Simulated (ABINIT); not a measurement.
## WN2 (P-6m2): G0W0 in ABINIT against the screening cutoff in the self-energy

Wanted: the cheapest screening cutoff in the self-energy that holds the gap of WN2 (P-6m2).

Main program and level: ABINIT 10.8.3; LDA and many-body steps on it, plane waves.

## (1) Starting point

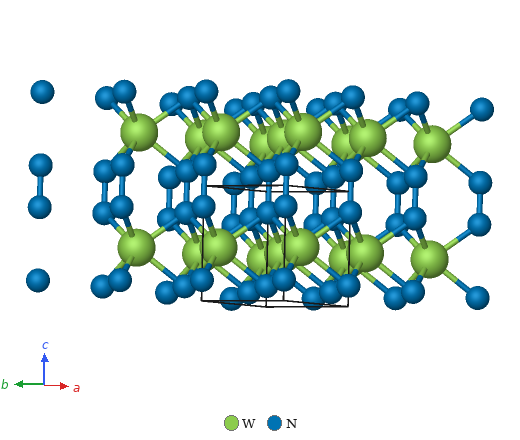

The cell as given, from a free direction (tungsten green, nitrogen blue). 3×3×2 cells are drawn. Bonds to atoms that aren't drawn are left out. Some periodic images of atoms are drawn too.

The cell and positions are those that the Materials Project relaxed with its own functionals (PBE, PBE+U or r2SCAN), kept fixed. Spin-orbit coupling is left out unless a step names it.

## (2) Screening, 3×3×4 mesh, 58 bands, screening to 176.9 eV

This step: ABINIT 10.8.3; RPA screening on LDA, plane waves, norm-conserving pseudopotentials.

The RPA dielectric matrix is built and inverted for each q.

Input file run.abi:

```
acell 3*1.0 Angstrom
rprim 
  2.916411721865 -0.000000000017 0.000000000000
  -1.458205860918 2.525686639039 0.000000000000
  0.000000000000 0.000000000000 3.901108730000
ntypat 2
znucl 74 7
natom 3
typat 1 2 2
xred 
  0.666666666667 0.333333333333 0.500000000000
  0.000000000000 -0.000000000000 0.818249040000
  0.000000000000 -0.000000000000 0.181750960000
pp_dirpath "pseudos"
pseudos "W.upf, N.upf"
ecut 36
ngkpt 3 3 4
nshiftk 1
shiftk 0 0 0
kptopt 1
chksymbreak 0
istwfk *1
occopt 1
irdwfk 1
optdriver 3
nband 58
ecuteps 6.5
inclvkb 2
awtr 1
symchi 1
indata_prefix "in"
outdata_prefix "out"
tmpdata_prefix "tmp"
```

Command:

```bash
$ OMP_NUM_THREADS=1 mpirun -n 4 abinit run.abi > log
```

The program printed:

```text
.Version 10.8.3 of ABINIT. v10.8.2 released Aug 2026.

 Symmetries : space group P-6 m 2 (#187); Bravais hP (primitive hexag.)
[... echo of the input left out ...]
== DATASET  1 ==================================================================
-   mpi_nproc: 4, omp_nthreads: 1 (-1 if OMP is not activated)

--- !DatasetInfo
iteration_state: {dtset: 1, }
dimensions: {natom: 3, nkpt: 9, mband: 58, nsppol: 1, nspinor: 1, nspden: 1, mpw: 2041, }
cutoff_energies: {ecut:  36.0, pawecutdg:  -1.0, }
electrons: {nelect:   2.40000000E+01, charge:   0.00000000E+00, occopt:   1.00000000E+00, tsmear:   1.00000000E-02, }

 SCREENING: Calculation of the susceptibility and dielectric matrices

 Based on a program developped by R.W. Godby, V. Olevano, G. Onida, and L. Reining.
 Incorporated in ABINIT by V. Olevano, G.-M. Rignanese, and M. Torrent.
.Using double precision arithmetic ; gwpc =  8

[... cell and pseudopotentials left out ...]
--------------------------------------------------------------------------------

 ==== K-mesh for the wavefunctions ====
 Number of points in the irreducible wedge :     9
[... list of points left out ...]
 Together with 12 symmetry operations and time-reversal symmetry
 yields    36 points in the full Brillouin Zone.

 ==== Q-mesh for the screening function ====
 Number of points in the irreducible wedge :     9
[... list of points left out ...]
 Together with 12 symmetry operations and time-reversal symmetry
 yields    36 points in the full Brillouin Zone.

 setmesh: FFT mesh size selected  =    20x   20x   30
          total number of points  =        12000

 vcoul_init : cutoff-mode = AUXILIARY_FUNCTION
 q-points for optical limit:   1
     1)      0.000010    0.000020    0.000030

- screening: taking advantage of time-reversal symmetry
- Maximum band index for partially occupied states nbvw = 12
- Remaining bands to be divided among processors   nbcw = 46
- Number of bands treated by each node ~11

 Number of electrons calculated from density =   24.0000; Expected =   24.0000
 average of density, n =  0.123765
 r_s =    1.2448
 omega_plasma =   33.9355 [eV]

 calculating chi0 at frequencies [eV] :
  1    0.000000E+00    0.000000E+00
  2    0.000000E+00    3.393554E+01

--------------------------------------------------------------------------------
  q-point number  1        q = ( 0.000000, 0.000000, 0.000000) [r.l.u.]
--------------------------------------------------------------------------------
[... chi0 elements left out ...]
 For q-point:  0.000010 0.000020 0.000030
  dielectric constant =  16.9045
  dielectric constant without local fields =  18.5979

  Average fulfillment of the sum rule on Im[epsilon] for q-point    1 :     65.34  [%]
[... wings left out ...]
  q-point number  2        q = ( 0.333333, 0.000000, 0.000000) [r.l.u.]
--------------------------------------------------------------------------------
[... chi0 elements left out ...]
  Average fulfillment of the sum rule on Im[epsilon] for q-point    2 :     77.65  [%]

 [... 7 further q-points ...]
```

The job ended after 8.7 s (4 MPI ranks of Arm Neoverse V1, shared host; peak memory 0.47 GiB; 34 s of CPU time).

This step gave:

* ε∞ with local fields, on this mesh, along the program's q direction: 16.90
* the same without local fields: 18.60
* plasma frequency: 33.94 eV
* plane waves in the screening matrix: 159

Local fields lower ε∞ by 9 %. On a Γ-centred mesh this coarse the value itself is usually too large, while a short band sum pulls it down.

## (3) 0.7 Ha

This step: G0W0 on LDA, plane waves, norm-conserving pseudopotentials.

run.abi: that of step 2 with these lines changed.

```diff
@@ -24,8 +24,19 @@
 irdwfk 1
-optdriver 3
+optdriver 4
 nband 58
-ecuteps 6.5
-inclvkb 2
-awtr 1
-symchi 1
+gwcalctyp 0
+ecutsigx 36
+symsigma 1
+nkptgw 3
+kptgw 
+  0.3333333333 0.3333333333 0.5000000000
+  0.3333333333 0.3333333333 0.0000000000
+  0.0000000000 0.0000000000 0.0000000000
+bdgw 
+  11 14
+  11 14
+  10 14
+ecuteps 0.7
+irdscr 1
+ppmodel 1
 indata_prefix "in"
```

The program printed:

```text
.Version 10.8.3 of ABINIT. v10.8.2 released Aug 2026.

 Symmetries : space group P-6 m 2 (#187); Bravais hP (primitive hexag.)
[... echo of the input left out ...]
== DATASET  1 ==================================================================
-   mpi_nproc: 4, omp_nthreads: 1 (-1 if OMP is not activated)

--- !DatasetInfo
iteration_state: {dtset: 1, }
dimensions: {natom: 3, nkpt: 9, mband: 58, nsppol: 1, nspinor: 1, nspden: 1, mpw: 2041, }
cutoff_energies: {ecut:  36.0, pawecutdg:  -1.0, }
electrons: {nelect:   2.40000000E+01, charge:   0.00000000E+00, occopt:   1.00000000E+00, tsmear:   1.00000000E-02, }

 SIGMA: Calculation of the GW corrections

 Based on a program developped by R.W. Godby, V. Olevano, G. Onida, and L. Reining.
 Incorporated in ABINIT by V. Olevano, G.-M. Rignanese, and M. Torrent.
.Using double precision arithmetic ; gwpc =  8

[... cell and pseudopotentials left out ...]
--------------------------------------------------------------------------------

 ==== K-mesh for the wavefunctions ====
 Number of points in the irreducible wedge :     9
[... list of points left out ...]
 Together with 12 symmetry operations and time-reversal symmetry
 yields    36 points in the full Brillouin Zone.

 ==== Q-mesh for screening function ====
 Number of points in the irreducible wedge :     9
[... list of points left out ...]
 Together with 12 symmetry operations and time-reversal symmetry
 yields    36 points in the full Brillouin Zone.

 vcoul_init : cutoff-mode = AUXILIARY_FUNCTION
 q-points for optical limit:   1
     1)      0.000010    0.000020    0.000030
 setmesh: FFT mesh size selected  =    25x   25x   40
          total number of points  =        25000

 Number of electrons calculated from density =   24.0000; Expected =   24.0000
 average of density, n =  0.123765
 r_s =    1.2448
 omega_plasma =   33.9355 [eV]

 === KS Band Gaps ===
  >>>> For spin  1
   Minimum direct gap =   1.6519 [eV], located at k-point      :   0.3333  0.3333  0.5000
   Fundamental gap    =   1.2604 [eV], Top of valence bands at :   0.3333  0.3333  0.5000
                                       Bottom of conduction at :   0.3333  0.3333  0.0000
 SIGMA fundamental parameters:
 PLASMON POLE MODEL  1
 number of plane-waves for SigmaX                 2041
 number of plane-waves for SigmaC and W              3
 number of plane-waves for wavefunctions          2041
 number of bands                                    58
 number of independent spin polarizations            1
 number of spinorial components                      1
 number of k-points in IBZ                           9
 number of q-points in IBZ                           9
 number of symmetry operations                      12
 number of k-points in BZ                           36
 number of q-points in BZ                           36
 number of frequencies for dSigma/dE                 9
 frequency step for dSigma/dE [eV]                0.25
 number of omega for Sigma on real axis              0
 max omega for Sigma on real axis  [eV]           0.00
 zcut for avoiding poles [eV]                     0.10

 EPSILON^-1 parameters (SCR file):
 dimension of the eps^-1 matrix on file            159
 dimension of the eps^-1 matrix used                 3
 number of plane-waves for wavefunctions          2041
 number of bands                                    58
 number of q-points in IBZ                           9
 number of frequencies                               2
 number of real frequencies                          1
 number of imag frequencies                          1

 matrix elements of self-energy operator (all in [eV])

 Perturbative Calculation

--- !SelfEnergy_ee
iteration_state: {dtset: 1, }
kpoint     : [   0.333,    0.333,    0.500, ]
spin       : 1
KS_gap     :    1.652
QP_gap     :    2.466
Delta_QP_KS:    0.814
data: !SigmaeeData |
     Band     E0 <VxcDFT>   SigX SigC(E0)      Z dSigC/dE  Sig(E)    E-E0       E
       11  10.580 -15.275 -17.954   3.254   0.858  -0.165 -14.782   0.493  11.073
       12  14.224 -17.990 -18.782   2.049   0.866  -0.155 -16.902   1.088  15.312
       13  15.875 -17.786 -12.303  -3.293   0.869  -0.151 -15.884   1.902  17.777
       14  16.050 -17.592 -12.518  -2.984   0.865  -0.156 -15.783   1.809  17.859

--- !SelfEnergy_ee
iteration_state: {dtset: 1, }
kpoint     : [   0.333,    0.333,    0.000, ]
spin       : 1
KS_gap     :    2.046
QP_gap     :    3.285
Delta_QP_KS:    1.239
data: !SigmaeeData |
     Band     E0 <VxcDFT>   SigX SigC(E0)      Z dSigC/dE  Sig(E)    E-E0       E
       11  12.821 -16.371 -17.254   2.302   0.860  -0.163 -15.151   1.220  14.042
       12  13.438 -17.775 -20.404   3.121   0.868  -0.152 -17.348   0.427  13.865
[...]
--- !SelfEnergy_ee
iteration_state: {dtset: 1, }
kpoint     : [   0.000,    0.000,    0.000, ]
spin       : 1
KS_gap     :    2.511
QP_gap     :    2.993
Delta_QP_KS:    0.482
data: !SigmaeeData |
     Band     E0 <VxcDFT>   SigX SigC(E0)      Z dSigC/dE  Sig(E)    E-E0       E
[...]
12  13.045 -16.557 -17.248   2.128   0.866  -0.154 -15.312   1.245  14.290
       13  15.556 -17.597 -12.717  -2.886   0.866  -0.154 -15.870   1.727  17.283
       14  15.556 -17.597 -12.717  -2.886   0.866  -0.154 -15.870   1.727  17.283

== END DATASET(S) ==============================================================
================================================================================

 -outvars: echo values of variables after computation  --------
           etotal      0.0000000000E+00
            nband          58
             nkpt           9
          spgroup         187
 [... the other variables as echoed above ...]

 Calculation completed.
```

Wall time 2.8 s (4 MPI ranks); peak memory 0.09 GiB.

Numbers from this step:

| Quantity | Value |
| --- | --- |
| G0W0 gap on the points computed | 1.838 eV |
| starting gap on the mesh | 1.260 eV |
| k of the valence top | 0.3333, 0.3333, 0.5 |
| k of the conduction bottom | 0.3333, 0.3333, 0 |
| Z at the valence top | 0.866 |
| Z at the conduction bottom | 0.866 |
| least direct G0W0 gap on the computed points | 2.465 eV |

## (4) 1.3 Ha

run.abi: that of step 3 with these lines changed.

```diff
@@ -38,3 +38,3 @@
   10 14
-ecuteps 0.7
+ecuteps 1.3
 irdscr 1
```

The program printed:

```text
.Version 10.8.3 of ABINIT. v10.8.2 released Aug 2026.

 Symmetries : space group P-6 m 2 (#187); Bravais hP (primitive hexag.)
[... echo of the input left out ...]
== DATASET  1 ==================================================================
-   mpi_nproc: 4, omp_nthreads: 1 (-1 if OMP is not activated)

--- !DatasetInfo
iteration_state: {dtset: 1, }
dimensions: {natom: 3, nkpt: 9, mband: 58, nsppol: 1, nspinor: 1, nspden: 1, mpw: 2041, }
cutoff_energies: {ecut:  36.0, pawecutdg:  -1.0, }
electrons: {nelect:   2.40000000E+01, charge:   0.00000000E+00, occopt:   1.00000000E+00, tsmear:   1.00000000E-02, }

 SIGMA: Calculation of the GW corrections

 Based on a program developped by R.W. Godby, V. Olevano, G. Onida, and L. Reining.
 Incorporated in ABINIT by V. Olevano, G.-M. Rignanese, and M. Torrent.
.Using double precision arithmetic ; gwpc =  8

[... cell and pseudopotentials left out ...]
--------------------------------------------------------------------------------

 ==== K-mesh for the wavefunctions ====
 Number of points in the irreducible wedge :     9
[... list of points left out ...]
 Together with 12 symmetry operations and time-reversal symmetry
 yields    36 points in the full Brillouin Zone.

 ==== Q-mesh for screening function ====
 Number of points in the irreducible wedge :     9
[... list of points left out ...]
 Together with 12 symmetry operations and time-reversal symmetry
 yields    36 points in the full Brillouin Zone.

 vcoul_init : cutoff-mode = AUXILIARY_FUNCTION
 q-points for optical limit:   1
     1)      0.000010    0.000020    0.000030
 setmesh: FFT mesh size selected  =    25x   25x   40
          total number of points  =        25000

 Number of electrons calculated from density =   24.0000; Expected =   24.0000
[...]
number of plane-waves for wavefunctions          2041
 number of bands                                    58
 number of q-points in IBZ                           9
 number of frequencies                               2
 number of real frequencies                          1
 number of imag frequencies                          1

 matrix elements of self-energy operator (all in [eV])

 Perturbative Calculation

--- !SelfEnergy_ee
iteration_state: {dtset: 1, }
kpoint     : [   0.333,    0.333,    0.500, ]
spin       : 1
KS_gap     :    1.652
QP_gap     :    1.919
Delta_QP_KS:    0.267
data: !SigmaeeData |
     Band     E0 <VxcDFT>   SigX SigC(E0)      Z dSigC/dE  Sig(E)    E-E0       E
       11  10.580 -15.275 -17.954   2.924   0.825  -0.212 -15.073   0.202  10.781
       12  14.224 -17.990 -18.782   1.782   0.828  -0.208 -17.170   0.820  15.043
       13  15.875 -17.786 -12.303  -4.173   0.830  -0.205 -16.699   1.087  16.962
[...]
--- !SelfEnergy_ee
iteration_state: {dtset: 1, }
kpoint     : [   0.333,    0.333,    0.000, ]
spin       : 1
KS_gap     :    2.046
QP_gap     :    2.793
Delta_QP_KS:    0.747
data: !SigmaeeData |
     Band     E0 <VxcDFT>   SigX SigC(E0)      Z dSigC/dE  Sig(E)    E-E0       E
[...]
--- !SelfEnergy_ee
iteration_state: {dtset: 1, }
kpoint     : [   0.000,    0.000,    0.000, ]
spin       : 1
KS_gap     :    2.511
QP_gap     :    3.056
Delta_QP_KS:    0.545
data: !SigmaeeData |
     Band     E0 <VxcDFT>   SigX SigC(E0)      Z dSigC/dE  Sig(E)    E-E0       E
[...]
13  15.556 -17.597 -12.717  -3.344   0.830  -0.205 -16.322   1.275  16.831
       14  15.556 -17.597 -12.717  -3.344   0.830  -0.205 -16.322   1.275  16.831

== END DATASET(S) ==============================================================
================================================================================

 -outvars: echo values of variables after computation  --------
           etotal      0.0000000000E+00
            nband          58
             nkpt           9
          spgroup         187
 [... the other variables as echoed above ...]

 Calculation completed.
```

The job ended after 2.8 s (4 MPI ranks; peak memory 0.09 GiB; 11 s of CPU time).

This step gave:

| Property | Result |
| --- | --- |
| G0W0 gap on the points computed | 1.681 eV |
| starting gap on the mesh | 1.260 eV |
| k of the valence top | 0.3333, 0.3333, 0.5 |
| k of the conduction bottom | 0.3333, 0.3333, 0 |
| Z at the valence top | 0.828 |
| Z at the conduction bottom | 0.828 |
| least direct G0W0 gap on the computed points | 1.919 eV |

## (5) 2.3 Ha

The self-energy is evaluated for the states that the input lists, and the levels follow from it, in one-shot runs by the linearised quasiparticle equation.

run.abi: that of step 4 with these lines changed.

```diff
@@ -38,3 +38,3 @@
   10 14
-ecuteps 1.3
+ecuteps 2.3
 irdscr 1
```

The program printed:

```text
.Version 10.8.3 of ABINIT. v10.8.2 released Aug 2026.

 Symmetries : space group P-6 m 2 (#187); Bravais hP (primitive hexag.)
[... echo of the input left out ...]
== DATASET  1 ==================================================================
-   mpi_nproc: 4, omp_nthreads: 1 (-1 if OMP is not activated)

--- !DatasetInfo
iteration_state: {dtset: 1, }
dimensions: {natom: 3, nkpt: 9, mband: 58, nsppol: 1, nspinor: 1, nspden: 1, mpw: 2041, }
cutoff_energies: {ecut:  36.0, pawecutdg:  -1.0, }
[...]
Band     E0 <VxcDFT>   SigX SigC(E0)      Z dSigC/dE  Sig(E)    E-E0       E
[...]
13  15.556 -17.597 -12.717  -3.332   0.828  -0.208 -16.316   1.281  16.837
       14  15.556 -17.597 -12.717  -3.332   0.828  -0.208 -16.316   1.281  16.837

== END DATASET(S) ==============================================================
================================================================================

 -outvars: echo values of variables after computation  --------
           etotal      0.0000000000E+00
            nband          58
             nkpt           9
          spgroup         187
 [... the other variables as echoed above ...]

 Calculation completed.
```

Wall time 2.8 s (4 MPI ranks); peak memory 0.09 GiB.

Numbers from this step:

| Quantity | Value |
| --- | --- |
| G0W0 gap on the points computed | 1.664 eV |
| starting gap on the mesh | 1.260 eV |
| k of the valence top | 0.3333, 0.3333, 0.5 |
| k of the conduction bottom | 0.3333, 0.3333, 0 |
| least direct G0W0 gap on the computed points | 1.942 eV |

The gap on the mesh goes from 1.26 eV to 1.66 eV, a correction of +0.40 eV.

(Part 1 of 2 ends here.)

[Paths, hosts, dates, memory and timing lines, banners, echoed tables and standing remarks are left out of the program output.]

[Logs are printed without paths, hosts, clocks, repeated set-up lines and the standing remarks that a program may print on its own settings, such as how far it seeks lower states.]

[Runs of the session that timed out or met a known fault of the program may be left out.]

[Hosts, paths, dates, database ids (printed as entryN), source tags and the programs' standing remarks are cut or masked in the printed files.]

[G0W0 gaps are taken among the corrected bands and points alone; a level outside them can change the order at an edge.]

[Where the unnamed code stands beside ABINIT at settings called matched, ABINIT's density can come from a denser mesh and the files from another edition; pairs whose starting gaps differed by over 0.03 eV were left out, so agreement reads better than it is.]
